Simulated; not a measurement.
System: HfRu, space group Pm-3m (No. 221).

The given structure:
```yaml
crystal:
  lattice:
    - [3.23300, 0.00000, 0.00000]
    - [0.00000, 3.23300, 0.00000]
    - [0.00000, 0.00000, 3.23300]
  atoms:
    - { symbol: Hf, position: [0.00000, 0.00000, 0.00000] }
    - { symbol: Ru, position: [0.50000, 0.50000, 0.50000] }
```

Computed with an electronic-structure code: all-electron LAPW DFT, no spin polarisation; energies at scaled volumes of the given cell, shape and fractions fixed, counted from the fit's minimum, third-order Birch-Murnaghan fit. Level: PBE.

```tsv
setting	value
k mesh	8×8×8
occupations	Fermi–Dirac
smearing width	0.05 eV
potentials	all electron LAPW, scalar relativistic
program settings	basis error eV/atom 0.0005
```

What does the calculation give for the energy and pressure against volume? The volume takes the values 15.88, 16.22, 16.56, 16.90, 17.23, 17.57, 17.91 Å³/atom.

A third-order Birch–Murnaghan fit gives V0 = 17.13 Å³/atom, B0 = 197 GPa and B′ = 4.0. The energy is 63.33 meV/atom at volume 15.88 Å³/atom and 20.18 meV/atom at 17.91 Å³/atom; the lowest computed point is at volume 17.23 Å³/atom (0.38 meV/atom), and no other minimum shows. The pressure falls from 17.26 GPa at volume 15.88 Å³/atom to −7.96 GPa at 17.91 Å³/atom, and changes sign near 17.13 Å³/atom.

```
volume (Å³/atom)  energy (meV/atom)  pressure (GPa)
           15.88              63.33           17.26
           16.22              32.55           12.00
           16.56              12.41            7.17
           16.90               1.99            2.78
           17.23               0.38           -1.18
           17.57               6.71           -4.75
           17.91              20.18           -7.96
```

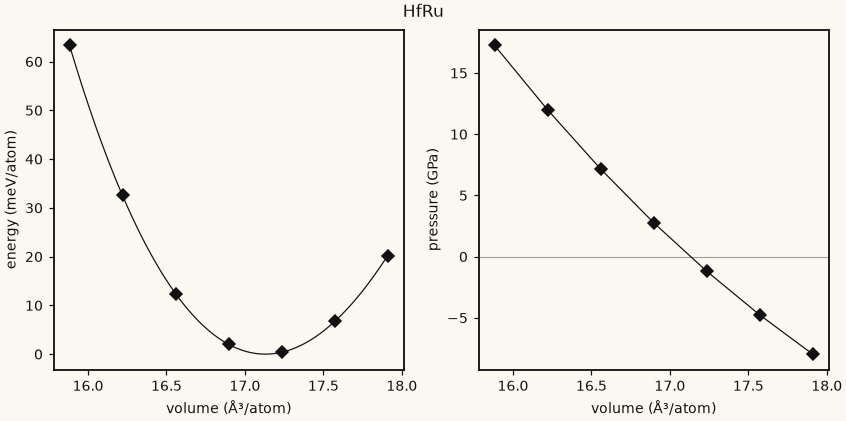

The PBE equation of state behind this (2 atoms in its input) took 4.4 min of wall time on one thread of Arm Neoverse N1. The host was shared, and the program was a development build.
